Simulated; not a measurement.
**C2H8AlFS: trial inputs and their diagnosis**

Aim: try 3 inputs for C2H8AlFS as typed, read how each ends, and find what has to change.

Computed with an electronic-structure code, Gaussian basis. Level: the settings change from run to run.

### 1 The geometry

An earlier PBE0-D4 in a triple-zeta def2 set relaxation fixed the geometry.

SMILES `[CH3][Al-]([CH3])([F])[SH2+]`, 13 atoms, charge 0, spin multiplicity 1.

Atoms are counted from 1 here; the program's logs count them from 0.

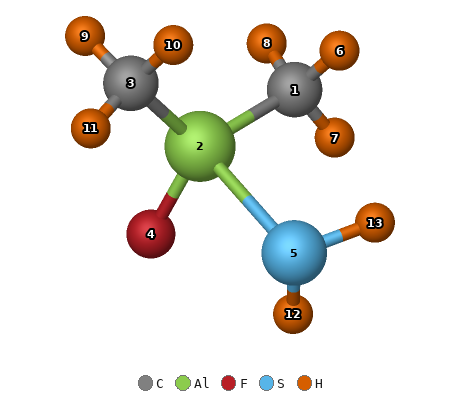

The geometry (carbon grey, aluminium green, fluorine red, sulfur blue, hydrogen orange); atoms are numbered from 1 in the order of the file.

### 2 Try 1

in.yaml reads:

```yaml
crystal:
  periodic: [false, false, false]
  atoms:
    - {symbol: C, position_ang: [-1.372987, -1.015513, 0.485659]}
    - {symbol: Al, position_ang: [-0.115884, 0.043407, -0.577681]}
    - {symbol: C, position_ang: [1.701886, -0.550438, -0.973218]}
    - {symbol: F, position_ang: [-0.808024, 1.117281, -1.666944]}
    - {symbol: S, position_ang: [0.343924, 2.006202, 1.076750]}
    - {symbol: H, position_ang: [-0.913069, -1.406314, 1.399618]}
    - {symbol: H, position_ang: [-2.262894, -0.447264, 0.773266]}
    - {symbol: H, position_ang: [-1.724427, -1.884334, -0.081654]}
    - {symbol: H, position_ang: [1.697139, -1.373480, -1.695991]}
    - {symbol: H, position_ang: [2.215134, -0.919978, -0.079323]}
    - {symbol: H, position_ang: [2.314067, 0.247931, -1.402462]}
    - {symbol: H, position_ang: [-0.746269, 2.644598, 0.618249]}
    - {symbol: H, position_ang: [-0.308295, 1.503203, 2.138432]}
basis:
  gaussian: {orbitals: def2-TZVPD}
total_charge: 1
magnetization: {spin_polarized: true, initial_magnetization: 1}
hamiltonian: {xc: {name: HF}}
correlation: {method: mp2, frozen_orbitals: {C: 0}}
output: {forces: true}
```

Started as:

```console
$ dft run in.yaml --threads 4 --pin off --events-out ev --progress --plain --max-ram 10444MiB
```

Standard output:

```text
Functional definition: HF
  name "HF"
  cite "Fock, Z. Phys. 61, 126 (1930) doi:10.1007/BF01340294"
  parent pbe
  exchange = exact_x
  correlation = 0
Error: "frozen_orbitals" has no count for Al
```

Run time: 0.05 s. Hardware: 4 threads of Arm Neoverse V1, shared host.

Diagnosis: Refused before any calculation. Frozen orbitals are typed for one element alone, and the program wants a count for each. It also asks for charge 1 and multiplicity 2, another species or state than the molecule above. Cure: leave frozen_orbitals out, or give every element a count that its core really has, and set charge and spin to those of the species named.

### 3 Try 2

in.yaml reads:

```yaml
crystal:
  periodic: [false, false, false]
  atoms:
    - {symbol: C, position_ang: [-1.372987, -1.015513, 0.485659]}
    - {symbol: Al, position_ang: [-0.115884, 0.043407, -0.577681]}
    - {symbol: C, position_ang: [1.701886, -0.550438, -0.973218]}
    - {symbol: F, position_ang: [-0.808024, 1.117281, -1.666944]}
    - {symbol: S, position_ang: [0.343924, 2.006202, 1.076750]}
    - {symbol: H, position_ang: [-0.913069, -1.406314, 1.399618]}
    - {symbol: H, position_ang: [-2.262894, -0.447264, 0.773266]}
    - {symbol: H, position_ang: [-1.724427, -1.884334, -0.081654]}
    - {symbol: H, position_ang: [1.697139, -1.373480, -1.695991]}
    - {symbol: H, position_ang: [2.215134, -0.919978, -0.079323]}
    - {symbol: H, position_ang: [2.314067, 0.247931, -1.402462]}
    - {symbol: H, position_ang: [-0.746269, 2.644598, 0.618249]}
    - {symbol: H, position_ang: [-0.308295, 1.503203, 2.138432]}
basis:
  gaussian: {orbitals: cc-pVDZ}
hamiltonian: {xc: {name: M06-2X}, pseudopotentials: {relativity: scalar}}
```

The command is unchanged.

Standard output:

```text
Error: YAML parse error: error: line 19 column 19: hamiltonian.xc: no functional is named "M06-2X"; the names, which are not case-sensitive, are SVWN5, SPW92, PBE, PBE0, PBEsol, revPBE, revPBE0, RPBE, rPW86-PBE, HSE06, wPBEh, LC-wPBE, HISS, HF, BLYP, B3LYP, B3LYP5, BHLYP, CAM-B3LYP, r2SCAN, r2SCANh, r2SCAN0, r2SCAN50, B97, wB97, wB97X, wB97X-V, B97M-V, wB97M-V, B2PLYP, B2GP-PLYP, PBE0-DH, PBE-QIDH
  --> <input>:19:19
   |
17 | basis:
18 |   gaussian: {orbitals: cc-pVDZ}
19 | hamiltonian: {xc: {name: M06-2X}, pseudopotentials: {relativity: scalar}}
   |                   ^ hamiltonian.xc: no functional is named "M06-2X"; the names, which are not case-sensitive, are SVWN5, SPW92, PBE, PBE0, PBEsol, revPBE, revPBE0, RPBE, rPW86-PBE, HSE06, wPBEh, LC-wPBE, HISS, HF, BLYP, B3LYP, B3LYP5, BHLYP, CAM-B3LYP, r2SCAN, r2SCANh, r2SCAN0, r2SCAN50, B97, wB97, wB97X, wB97X-V, B97M-V, wB97M-V, B2PLYP, B2GP-PLYP, PBE0-DH, PBE-QIDH
```

Run time: 0.05 s. Hardware: 4 threads of Arm Neoverse V1, shared host.

Diagnosis: The program refused the input. The method's name isn't one that the program takes here. Fix: name a functional that the program knows.

### 4 Try 3

in.yaml reads:

```yaml
crystal:
  periodic: [false, false, false]
  atoms:
    - {symbol: C, position_ang: [-1.372987, -1.015513, 0.485659]}
    - {symbol: Al, position_ang: [-0.115884, 0.043407, -0.577681]}
    - {symbol: C, position_ang: [1.701886, -0.550438, -0.973218]}
    - {symbol: F, position_ang: [-0.808024, 1.117281, -1.666944]}
    - {symbol: S, position_ang: [0.343924, 2.006202, 1.076750]}
    - {symbol: H, position_ang: [-0.913069, -1.406314, 1.399618]}
    - {symbol: H, position_ang: [-2.262894, -0.447264, 0.773266]}
    - {symbol: H, position_ang: [-1.724427, -1.884334, -0.081654]}
    - {symbol: H, position_ang: [1.697139, -1.373480, -1.695991]}
    - {symbol: H, position_ang: [2.215134, -0.919978, -0.079323]}
    - {symbol: H, position_ang: [2.314067, 0.247931, -1.402462]}
    - {symbol: H, position_ang: [-0.746269, 2.644598, 0.618249]}
    - {symbol: H, position_ang: [-0.308295, 1.503203, 2.138432]}
basis:
  gaussian: {orbitals: aug-cc-pVTZ, fitting: {mean_field: def2-universal-jkfit}}
hamiltonian: {xc: {name: CCSD(T)}, dispersion: d3bjatm}
```

Launched as before.

Standard output:

```text
Error: YAML parse error: error: line 19 column 19: hamiltonian.xc: no functional is named "CCSD(T)"; the names, which are not case-sensitive, are SVWN5, SPW92, PBE, PBE0, PBEsol, revPBE, revPBE0, RPBE, rPW86-PBE, HSE06, wPBEh, LC-wPBE, HISS, HF, BLYP, B3LYP, B3LYP5, BHLYP, CAM-B3LYP, r2SCAN, r2SCANh, r2SCAN0, r2SCAN50, B97, wB97, wB97X, wB97X-V, B97M-V, wB97M-V, B2PLYP, B2GP-PLYP, PBE0-DH, PBE-QIDH
  --> <input>:19:19
   |
17 | basis:
18 |   gaussian: {orbitals: aug-cc-pVTZ, fitting: {mean_field: def2-universal-jkfit}}
19 | hamiltonian: {xc: {name: CCSD(T)}, dispersion: d3bjatm}
   |                   ^ hamiltonian.xc: no functional is named "CCSD(T)"; the names, which are not case-sensitive, are SVWN5, SPW92, PBE, PBE0, PBEsol, revPBE, revPBE0, RPBE, rPW86-PBE, HSE06, wPBEh, LC-wPBE, HISS, HF, BLYP, B3LYP, B3LYP5, BHLYP, CAM-B3LYP, r2SCAN, r2SCANh, r2SCAN0, r2SCAN50, B97, wB97, wB97X, wB97X-V, B97M-V, wB97M-V, B2PLYP, B2GP-PLYP, PBE0-DH, PBE-QIDH
```

Run time: 0.05 s. Hardware: 4 threads of Arm Neoverse V1, shared host.

Diagnosis: Refused before any calculation. The method's name isn't one that the program takes here. Cure: set xc to hf, put the coupled-cluster method under correlation, and drop any dispersion key.

### 5 Summary

```csv
try,level,ended,cause,time
1,MP2/def2-TZVPD,refused,"frozen orbitals are typed for one element alone, and the program wants a count for each",0.05 s
2,M06-2X/cc-pVDZ,refused,the method's name isn't one that the program takes here,0.05 s
3,CCSD(T)/aug-cc-pVTZ,refused,the method's name isn't one that the program takes here,0.05 s
```

In words: 3 refused. A refusal costs next to no computing time.
